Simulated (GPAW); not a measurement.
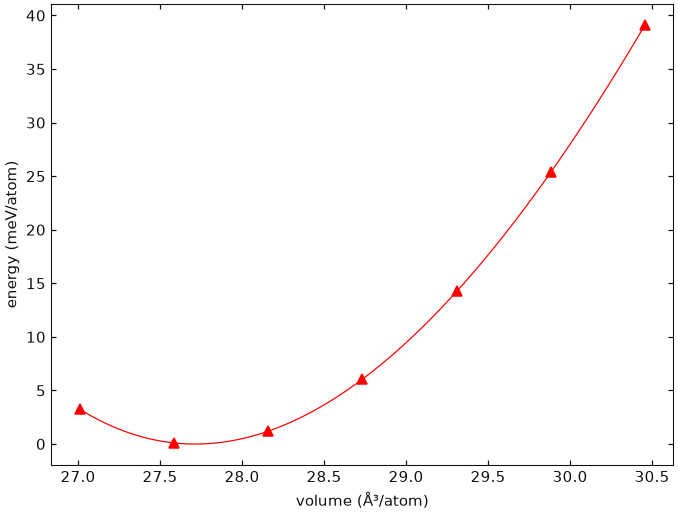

The picture above shows the energy against volume.

Method: PAW DFT in plane waves, on a grid or in atomic orbitals, no spin polarisation; energies at scaled volumes of the given cell, shape and fractions fixed, counted from the fit's minimum, third-order Birch-Murnaghan fit (GPAW 26.7.0). Level: LDA.

Question: For which of these solids was it computed?
A. TiPd, P4/mmm (No. 123)
B. GaGeTe, R-3m (No. 166)
C. Bi, R-3m (No. 166)

Answer: B, GaGeTe: energy from 0.11 meV/atom to 39.12 meV/atom, V0 27.71 Å³/atom, B0 55.5 GPa. The others give: Bi, energy from 0.38 meV/atom to 43.19 meV/atom, V0 33.94 Å³/atom, B0 53.4 GPa; TiPd, energy from 0.80 meV/atom to 92.94 meV/atom, V0 14.56 Å³/atom, B0 190 GPa.

For Bi, limits of the calculation: spin-orbit coupling left out, heavy elements; shape and atomic fractions are frozen while scaling, which makes layered, chain and framework solids too stiff.

For GaGeTe, limits of the calculation: shape and atomic fractions are frozen while scaling, which makes layered, chain and framework solids too stiff.

For TiPd, limits of the calculation: shape and atomic fractions are frozen while scaling, which makes layered, chain and framework solids too stiff.

Time and hardware: 3 timed runs behind this (LDA equation of state; inputs of 2 to 6 atoms) needed 4.4 to 5.9 min of wall time each, on 1 to 4 threads or MPI ranks of Arm Neoverse V1 or Intel Xeon 6975P-C (Granite Rapids). The hosts were shared with other jobs, which can slow a run.
